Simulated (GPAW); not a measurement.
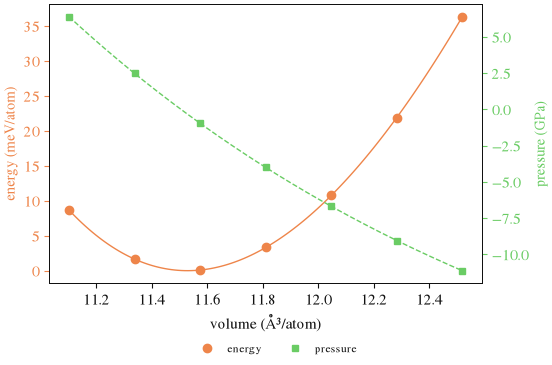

Computed with GPAW 26.7.0: PAW DFT in plane waves, on a grid or in atomic orbitals, no spin polarisation; energies at scaled volumes of the given cell, shape and fractions fixed, counted from the fit's minimum, third-order Birch-Murnaghan fit. Level: TPSS.

- k mesh: 13×13×13
- occupations: Fermi–Dirac
- smearing width: 0.05 eV
- potentials: GPAW PAW data sets (gpaw data 1.2.1)
- wave cutoff: 600 eV
- program settings: basis pw

Cell as given: a = 2.556 Å, b = 2.556 Å, c = 2.556 Å, α = 60.00°, β = 60.00°, γ = 60.00°; 1 atom.

Figure. Energy and pressure against volume for Cu, space group Fm-3m (No. 225).

A third-order Birch–Murnaghan fit gives V0 = 11.53 Å³/atom, B0 = 162 GPa and B′ = 5.2. The energy is 8.65 meV/atom at volume 11.10 Å³/atom and 36.33 meV/atom at 12.52 Å³/atom; the lowest computed point is at volume 11.57 Å³/atom (0.09 meV/atom). The pressure falls from 6.39 GPa at volume 11.10 Å³/atom to −11.12 GPa at 12.52 Å³/atom, and changes sign near 11.51 Å³/atom.

Note: the fit and the printed pressures don't fully agree, or the minimum lies near the end of the range.

Cost: the TPSS equation of state behind this took 5.6 min (wall time) on one thread of Arm Neoverse V1. The host was shared, so the time is rough.
